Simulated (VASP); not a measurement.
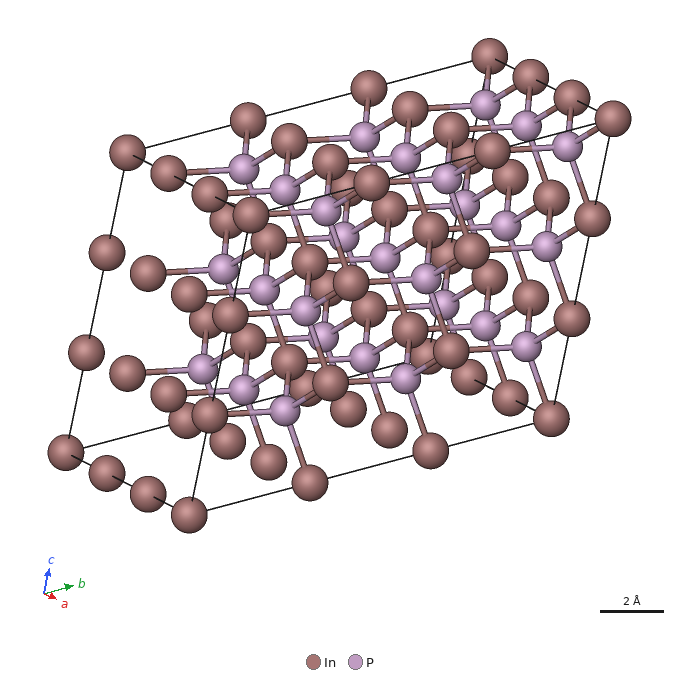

Fig. 1: The structure as given in the input (ball-and-stick view of the cell of the calculation, seen slightly off an axis).

**Run report: InP, single-point calculation (part 1 of 3)**

InP (54 atoms in the cell), computed with Kohn-Sham DFT of a periodic cell, LDA, VASP PAW LDA potentials, recommended, no spin polarisation (VASP 6.6.1).

The structure derives from an entry of the Crystallography Open Database. It belongs to a series of runs on one base structure; here: grid = ENCUT=650 dk=0.35 cell=3x3x3 ISMEAR=0 SIGMA=0.05 LREAL=Auto EDIFF=1e-07.

**INCAR**
```
SYSTEM = InP
PREC = Accurate
ENCUT = 650
EDIFF = 1E-7
ISMEAR = 0
SIGMA = 0.05
LREAL = Auto
LASPH = .TRUE.
NELM = 120
ALGO = Fast
ISIF = 2
LWAVE = .FALSE.
LCHARG = .FALSE.
NBANDS = 261
NCORE = 1
KPAR = 2
```

**KPOINTS**
```
Automatic mesh
0
G
  2 2 2
  0 0 0
```

**POSCAR**
```
InP
1.0
    0.0000000000      8.7915000000      8.7915000000
    8.7915000000      0.0000000000      8.7915000000
    8.7915000000      8.7915000000      0.0000000000
In P
27 27
Direct
    0.0000000000      0.0000000000      0.0000000000
    0.0000000000      0.0000000000      0.3333333333
    0.0000000000      0.0000000000      0.6666666667
    0.0000000000      0.3333333333      0.0000000000
    0.0000000000      0.3333333333      0.3333333333
    0.0000000000      0.3333333333      0.6666666667
    0.0000000000      0.6666666667      0.0000000000
    0.0000000000      0.6666666667      0.3333333333
    0.0000000000      0.6666666667      0.6666666667
    0.3333333333      0.0000000000      0.0000000000
    0.3333333333      0.0000000000      0.3333333333
    0.3333333333      0.0000000000      0.6666666667
    0.3333333333      0.3333333333      0.0000000000
    0.3333333333      0.3333333333      0.3333333333
    0.3333333333      0.3333333333      0.6666666667
    0.3333333333      0.6666666667      0.0000000000
    0.3333333333      0.6666666667      0.3333333333
    0.3333333333      0.6666666667      0.6666666667
    0.6666666667      0.0000000000      0.0000000000
    0.6666666667      0.0000000000      0.3333333333
    0.6666666667      0.0000000000      0.6666666667
    0.6666666667      0.3333333333      0.0000000000
    0.6666666667      0.3333333333      0.3333333333
    0.6666666667      0.3333333333      0.6666666667
    0.6666666667      0.6666666667      0.0000000000
    0.6666666667      0.6666666667      0.3333333333
    0.6666666667      0.6666666667      0.6666666667
    0.2500000000      0.2500000000      0.2500000000
    0.2500000000      0.2500000000      0.5833333333
    0.2500000000      0.2500000000      0.9166666667
    0.2500000000      0.5833333333      0.2500000000
    0.2500000000      0.5833333333      0.5833333333
    0.2500000000      0.5833333333      0.9166666667
    0.2500000000      0.9166666667      0.2500000000
    0.2500000000      0.9166666667      0.5833333333
    0.2500000000      0.9166666667      0.9166666667
    0.5833333333      0.2500000000      0.2500000000
    0.5833333333      0.2500000000      0.5833333333
    0.5833333333      0.2500000000      0.9166666667
    0.5833333333      0.5833333333      0.2500000000
    0.5833333333      0.5833333333      0.5833333333
    0.5833333333      0.5833333333      0.9166666667
    0.5833333333      0.9166666667      0.2500000000
    0.5833333333      0.9166666667      0.5833333333
    0.5833333333      0.9166666667      0.9166666667
    0.9166666667      0.2500000000      0.2500000000
    0.9166666667      0.2500000000      0.5833333333
    0.9166666667      0.2500000000      0.9166666667
    0.9166666667      0.5833333333      0.2500000000
    0.9166666667      0.5833333333      0.5833333333
    0.9166666667      0.5833333333      0.9166666667
    0.9166666667      0.9166666667      0.2500000000
    0.9166666667      0.9166666667      0.5833333333
    0.9166666667      0.9166666667      0.9166666667
```

Machine: 4 threads of Intel Xeon (Sapphire Rapids), 192 GiB of memory available, shared host.

Run as:
```bash
cat potpaw_LDA.64/In_d/POTCAR potpaw_LDA.64/P/POTCAR > POTCAR
mpirun -np 4 vasp_std > vasp.out
```

**OSZICAR**
```
N       E                     dE             d eps       ncg     rms          rms(c)
DAV:   1     0.688836012390E+04    0.68884E+04   -0.23030E+05  1572   0.251E+03
DAV:   2     0.126517864053E+04   -0.56232E+04   -0.55848E+04  1572   0.716E+02
DAV:   3    -0.690595991912E+02   -0.13342E+04   -0.13008E+04  1644   0.302E+02
DAV:   4    -0.261249750434E+03   -0.19219E+03   -0.18617E+03  1904   0.964E+01
DAV:   5    -0.272184393813E+03   -0.10935E+02   -0.10867E+02  1912   0.205E+01    0.375E+01
RMM:   6    -0.261637036658E+03    0.10547E+02   -0.23573E+01  1710   0.106E+01    0.196E+01
RMM:   7    -0.261386720905E+03    0.25032E+00   -0.32603E+01  1987   0.692E+00    0.567E+00
RMM:   8    -0.260771607458E+03    0.61511E+00   -0.32050E+00  1758   0.616E+00    0.385E+00
RMM:   9    -0.260758355756E+03    0.13252E-01   -0.13718E+00  2386   0.241E+00    0.248E+00
RMM:  10    -0.260866555986E+03   -0.10820E+00   -0.93948E-01  1928   0.211E+00    0.125E+00
RMM:  11    -0.260781510999E+03    0.85045E-01   -0.17103E-01  1809   0.128E+00    0.711E-01
RMM:  12    -0.260785629049E+03   -0.41181E-02   -0.84110E-02  2267   0.525E-01    0.142E+00
RMM:  13    -0.260788348237E+03   -0.27192E-02   -0.23203E-01  2224   0.637E-01    0.224E+00
RMM:  14    -0.260790611753E+03   -0.22635E-02   -0.19040E-02  2104   0.241E-01    0.218E+00
RMM:  15    -0.260791797244E+03   -0.11855E-02   -0.46723E-03  2556   0.120E-01    0.254E+00
RMM:  16    -0.260781670831E+03    0.10126E-01   -0.17174E-02  2186   0.232E-01    0.166E+00
RMM:  17    -0.260778539463E+03    0.31314E-02   -0.22721E-02  2240   0.155E-01    0.871E-01
RMM:  18    -0.260778849457E+03   -0.30999E-03   -0.31184E-03  2038   0.766E-02    0.557E-01
RMM:  19    -0.260778676571E+03    0.17289E-03   -0.32585E-04  1990   0.594E-02    0.521E-01
RMM:  20    -0.260778418933E+03    0.25764E-03   -0.23748E-03  2411   0.494E-02    0.668E-01
RMM:  21    -0.260778416711E+03    0.22218E-05   -0.99302E-05  2193   0.181E-02    0.720E-01
RMM:  22    -0.260778409701E+03    0.70107E-05   -0.19012E-05  2267   0.911E-03    0.730E-01
RMM:  23    -0.260778405359E+03    0.43416E-05   -0.42571E-06  1948   0.450E-03    0.711E-01
RMM:  24    -0.260778414027E+03   -0.86679E-05   -0.83936E-05  2579   0.149E-02    0.325E-01
RMM:  25    -0.260778392139E+03    0.21888E-04   -0.91330E-06  2109   0.570E-03    0.294E-01
RMM:  26    -0.260778369567E+03    0.22572E-04   -0.18409E-05  2331   0.613E-03    0.150E-01
RMM:  27    -0.260778337416E+03    0.32151E-04   -0.16220E-04  2733   0.148E-02    0.353E-02
RMM:  28    -0.260778338204E+03   -0.78807E-06   -0.11286E-05  1847   0.423E-03    0.990E-03
RMM:  29    -0.260778338108E+03    0.95846E-07   -0.70271E-07  1283   0.186E-03
   1 F= -.26077834E+03 E0= -.26077834E+03  d E =-.321727E-12
```

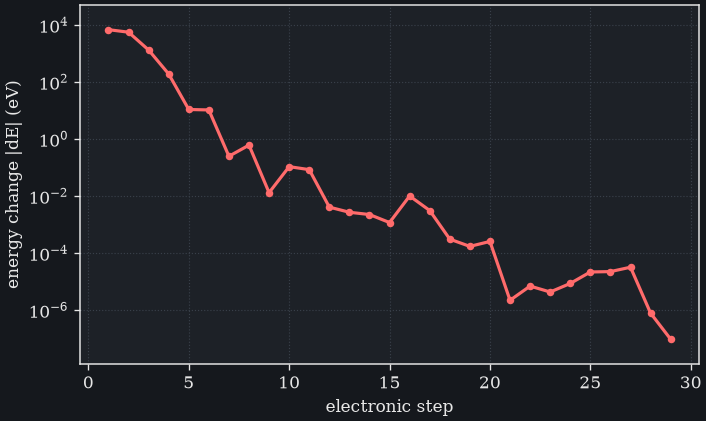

Fig. 2: Convergence of the self-consistent field: energy change |dE| against the electronic step. It takes 29 electronic steps. The density is held fixed in the first few steps, and dE rises again when its update begins.

**Parts of OUTCAR**
```
SYSTEM = InP
   PREC = Accurate
   ENCUT = 650
   EDIFF = 1E-7
   ISMEAR = 0
   LREAL = Auto
   LASPH = .TRUE.
   NELM = 120
   ISIF = 2

 ion  position               nearest neighbor table
   1  0.000  0.000  0.000-  54 2.54  48 2.54  52 2.54  36 2.54
   2  0.000  0.000  0.333-  52 2.54  46 2.54  34 2.54  53 2.54
   3  0.000  0.000  0.667-  35 2.54  47 2.54  53 2.54  54 2.54
   4  0.000  0.333  0.000-  48 2.54  46 2.54  30 2.54  51 2.54
   5  0.000  0.333  0.333-  46 2.54  28 2.54  47 2.54  49 2.54
   6  0.000  0.333  0.667-  29 2.54  47 2.54  48 2.54  50 2.54
   7  0.000  0.667  0.000-  33 2.54  49 2.54  51 2.54  54 2.54
   8  0.000  0.667  0.333-  31 2.54  49 2.54  50 2.54  52 2.54
   9  0.000  0.667  0.667-  32 2.54  51 2.54  53 2.54  50 2.54
  10  0.333  0.000  0.000-  36 2.54  34 2.54  30 2.54  45 2.54
  11  0.333  0.000  0.333-  34 2.54  28 2.54  35 2.54  43 2.54
  12  0.333  0.000  0.667-  29 2.54  35 2.54  36 2.54  44 2.54
  13  0.333  0.333  0.000-  30 2.54  28 2.54  33 2.54  39 2.54
  14  0.333  0.333  0.333-  28 2.54  29 2.54  31 2.54  37 2.54
  15  0.333  0.333  0.667-  29 2.54  30 2.54  32 2.54  38 2.54
  16  0.333  0.667  0.000-  31 2.54  33 2.54  36 2.54  42 2.54
  17  0.333  0.667  0.333-  31 2.54  32 2.54  34 2.54  40 2.54
  18  0.333  0.667  0.667-  33 2.54  35 2.54  41 2.54  32 2.54
  19  0.667  0.000  0.000-  39 2.54  43 2.54  45 2.54  54 2.54
  20  0.667  0.000  0.333-  37 2.54  43 2.54  44 2.54  52 2.54
  21  0.667  0.000  0.667-  38 2.54  45 2.54  53 2.54  44 2.54
  22  0.667  0.333  0.000-  37 2.54  39 2.54  42 2.54  48 2.54
  23  0.667  0.333  0.333-  37 2.54  38 2.54  40 2.54  46 2.54
  24  0.667  0.333  0.667-  39 2.54  41 2.54  47 2.54  38 2.54
  25  0.667  0.667  0.000-  40 2.54  45 2.54  51 2.54  42 2.54
  26  0.667  0.667  0.333-  41 2.54  43 2.54  49 2.54  40 2.54
  27  0.667  0.667  0.667-  42 2.54  44 2.54  50 2.54  41 2.54
  28  0.250  0.250  0.250-  14 2.54  11 2.54  13 2.54   5 2.54
  29  0.250  0.250  0.583-   6 2.54  12 2.54  14 2.54  15 2.54
  30  0.250  0.250  0.917-  13 2.54  10 2.54   4 2.54  15 2.54
  31  0.250  0.583  0.250-   8 2.54  14 2.54  16 2.54  17 2.54
  32  0.250  0.583  0.583-   9 2.54  15 2.54  17 2.54  18 2.54
  33  0.250  0.583  0.917-   7 2.54  13 2.54  16 2.54  18 2.54
  34  0.250  0.917  0.250-  11 2.54  10 2.54   2 2.54  17 2.54
  35  0.250  0.917  0.583-   3 2.54  11 2.54  12 2.54  18 2.54
  36  0.250  0.917  0.917-  10 2.54   1 2.54  12 2.54  16 2.54
  37  0.583  0.250  0.250-  14 2.54  20 2.54  22 2.54  23 2.54
  38  0.583  0.250  0.583-  15 2.54  21 2.54  23 2.54  24 2.54
  39  0.583  0.250  0.917-  13 2.54  19 2.54  22 2.54  24 2.54
  40  0.583  0.583  0.250-  17 2.54  23 2.54  25 2.54  26 2.54
  41  0.583  0.583  0.583-  18 2.54  24 2.54  26 2.54  27 2.54
  42  0.583  0.583  0.917-  16 2.54  22 2.54  27 2.54  25 2.54
  43  0.583  0.917  0.250-  11 2.54  19 2.54  20 2.54  26 2.54
  44  0.583  0.917  0.583-  12 2.54  20 2.54  27 2.54  21 2.54
  45  0.583  0.917  0.917-  10 2.54  19 2.54  21 2.54  25 2.54
  46  0.917  0.250  0.250-   5 2.54   4 2.54   2 2.54  23 2.54
  47  0.917  0.250  0.583-   3 2.54   5 2.54   6 2.54  24 2.54
  48  0.917  0.250  0.917-   4 2.54   1 2.54   6 2.54  22 2.54
  49  0.917  0.583  0.250-   5 2.54   7 2.54   8 2.54  26 2.54
  50  0.917  0.583  0.583-   6 2.54   8 2.54  27 2.54   9 2.54
  51  0.917  0.583  0.917-   4 2.54   7 2.54   9 2.54  25 2.54
  52  0.917  0.917  0.250-   2 2.54   1 2.54   8 2.54  20 2.54
  53  0.917  0.917  0.583-   2 2.54   3 2.54   9 2.54  21 2.54
  54  0.917  0.917  0.917-   1 2.54   3 2.54   7 2.54  19 2.54

  LATTYP: Found a face centered cubic cell.
 ALAT       =    17.5830000000

  Lattice vectors:

 A1 = (   0.0000000000,   8.7915000000,   8.7915000000)
 A2 = (   8.7915000000,   0.0000000000,   8.7915000000)
 A3 = (   8.7915000000,   8.7915000000,   0.0000000000)

Analysis of symmetry for initial positions (statically):
=====================================================================
 Subroutine PRICEL returns following result:

  LATTYP: Found a face centered cubic cell.
 ALAT       =     5.8609999994

  Lattice vectors:

 A1 = (   0.0000000000,   2.9304999997,   2.9304999997)
 A2 = (   2.9304999997,   0.0000000000,   2.9304999997)
 A3 = (   2.9304999997,   2.9304999997,   0.0000000000)

  27 primitive cells build up your supercell.

 Routine SETGRP: Setting up the symmetry group for a
 face centered cubic supercell.

 Subroutine GETGRP returns: Found 24 space group operations
 (whereof 24 operations were pure point group operations)
 out of a pool of 48 trial point group operations.

The static configuration has the point symmetry T_d .

Analysis of symmetry for dynamics (positions and initial velocities):
=====================================================================
 Subroutine PRICEL returns following result:

  LATTYP: Found a face centered cubic cell.
 ALAT       =     5.8609999994

  Lattice vectors:

 A1 = (   0.0000000000,   2.9304999997,   2.9304999997)
 A2 = (   2.9304999997,   0.0000000000,   2.9304999997)
 A3 = (   2.9304999997,   2.9304999997,   0.0000000000)

  27 primitive cells build up your supercell.

 Routine SETGRP: Setting up the symmetry group for a
 face centered cubic supercell.

 Subroutine GETGRP returns: Found 24 space group operations
 (whereof 24 operations were pure point group operations)
 out of a pool of 48 trial point group operations.

The dynamic configuration has the point symmetry T_d .

 Subroutine INISYM returns: Found 24 space group operations
 (whereof 24 operations are pure point group operations),
 and found    27 'primitive' translations

----------------------------------------------------------------------------------------

                                     Primitive cell

  volume of cell :      50.3333

  direct lattice vectors                    reciprocal lattice vectors
     0.000000000  2.930500000  2.930500000    -0.170619348  0.170619348  0.170619348
     2.930500000  0.000000000  2.930500000     0.170619348 -0.170619348  0.170619348
     2.930500000  2.930500000  0.000000000     0.170619348  0.170619348 -0.170619348

  length of vectors
     4.144352844  4.144352844  4.144352844     0.295521380  0.295521380  0.295521380

  position of ions in fractional coordinates (direct lattice)
     0.000000000  0.000000000  0.000000000
     0.750000000  0.750000000  0.750000000

  ion indices of the primitive-cell ions
   primitive index   ion index
                 1           1
                 2          54

----------------------------------------------------------------------------------------

 KPOINTS: Automatic mesh

Automatic generation of k-mesh.
 Grid dimensions read from file:
 generate k-points for:    2    2    2

 Generating k-lattice:

  Cartesian coordinates                     Fractional coordinates (reciprocal lattice)
    -0.028436558  0.028436558  0.028436558     0.500000000  0.000000000  0.000000000
     0.028436558 -0.028436558  0.028436558     0.000000000  0.500000000  0.000000000
     0.028436558  0.028436558 -0.028436558     0.000000000  0.000000000  0.500000000

  Length of vectors
     0.049253563  0.049253563  0.049253563

  Shift w.r.t. Gamma in fractional coordinates (k-lattice)
     0.000000000  0.000000000  0.000000000

 Subroutine IBZKPT returns following result:
 ===========================================

 Found      3 irreducible k-points:

 Following reciprocal coordinates:
            Coordinates               Weight
  0.000000  0.000000  0.000000      1.000000
  0.500000  0.000000  0.000000      4.000000
  0.500000  0.500000  0.000000      3.000000
   k-points           NKPTS =      3   k-points in BZ     NKDIM =      3   number of bands    NBANDS=    262
   number of dos      NEDOS =    301   number of ions     NIONS =     54
   total plane-waves  NPLWV = ******
   dimension x,y,z NGX =   108 NGY =  108 NGZ =  108
   dimension x,y,z NGXF=   216 NGYF=  216 NGZF=  216
   ions per type =              27  27
   NGX,Y,Z   is equivalent  to a cutoff of  14.44, 14.44, 14.44 a.u.
   NGXF,Y,Z  is equivalent  to a cutoff of  28.88, 28.88, 28.88 a.u.
 SYSTEM =  InP
   PREC   = accura    normal or accurate (medium, high low for compatibility)
   ISTART =      0    job   : 0-new  1-cont  2-samecut
   ICHARG =      2    charge: 1-file 2-atom 10-const
   ISPIN  =      1    spin polarized calculation?
   LNONCOLLINEAR =      F non collinear calculations
   LSORBIT =      F    spin-orbit coupling
   LASPH  =      T    aspherical Exc in radial PAW
   ENCUT  =  650.0 eV  47.77 Ry    6.91 a.u.  25.85 25.85 25.85*2*pi/ulx,y,z
   NELM   =    120;   NELMIN=  2; NELMDL= -5     # of ELM steps
   EDIFF  = 0.1E-06   stopping-criterion for ELM
   LREAL  =      T    real-space projection
   EDIFFG = 0.1E-05   stopping-criterion for IOM
   NSW    =      0    number of steps for IOM
   IBRION =     -1    ionic relax: 0-MD 1-quasi-New 2-CG
   NFREE  =      0    steps in history (QN), initial steepest desc. (CG)
   ISIF   =      2    stress and relaxation
   ISYM   =      2    0-nonsym 1-usesym 2-fastsym
   POTIM  = 0.5000    time-step for ionic-motion
   TEBEG  =    0.0;   TEEND  =   0.0 temperature during run
   PSTRESS=    0.0 pullay stress
   NELECT =     486.0000    total number of electrons
   NUPDOWN=      -1.0000    fix difference up-down
   EMIN   =  10.00;   EMAX   =-10.00  energy-range for DOS
   EFERMI =   0.00;   METHOD = LEGACY
   ISMEAR =     0;   SIGMA  =   0.05  broadening in eV -4-tet -1-fermi 0-gaus
   EFERMI_NEDOS =   21; number of points for ismear=-14 and -15
   IALGO  =     68    algorithm
   IMIX   =      4    mixing-type and parameters
     AMIX     =   0.40;   BMIX     =  1.00
     AMIX_MAG =   1.60;   BMIX_MAG =  1.00
  volume/ion in A,a.u.               =      25.17       169.83
  Fermi-wavevector in a.u.,A,eV,Ry     =   1.162021  2.195901 18.371846  1.350293
  Thomas-Fermi vector in A             =   2.298587
   LORBIT       =      0    0 simple, 1 ext, 2 COOP (PROOUT), +10 PAW based schemes
   GGA     = CA    functional components
   LHFCALC =     F    Hartree Fock is set to
   AEXX    =    0.0000 exact exchange contribution
   IVDW    =     0    specifies the selected vdW correction
   LEPSILON=     F    determine dielectric tensor
   LRPA    =     F    only Hartree local field effects (RPA)
 non-spin polarized calculation
 RMM-DIIS sequential band-by-band and
 Gauss-broadening in eV      SIGMA  =   0.05
  energy-cutoff  :      650.00
  volume of cell :     1359.00
 maximum number of plane-waves:     51253
 NGX is ok and might be reduce to   108
   NGX = 51   NGY = 51   NGZ = 51

 number of electron     485.9999956 magnetization

 Free energy of the ion-electron system (eV)
  ---------------------------------------------------
  ext. energy  EPLUGINS =         0.00000000
  ---------------------------------------------------
  free energy    TOTEN  =      -260.77833811 eV

  energy without entropy =     -260.77833811  energy(sigma->0) =     -260.77833811

 E-fermi :   5.2821     XC(G=0):  -9.6091     alpha+bet :-11.0545

 val. band max:        5.0159230759   @ k =   0.0000   0.0000   0.0000
 cond. band min:       5.5226162626   @ k =   0.0000   0.0000   0.0000
 fundamental gap:      0.5066931867
 Fermi energy:         5.2821284802
```
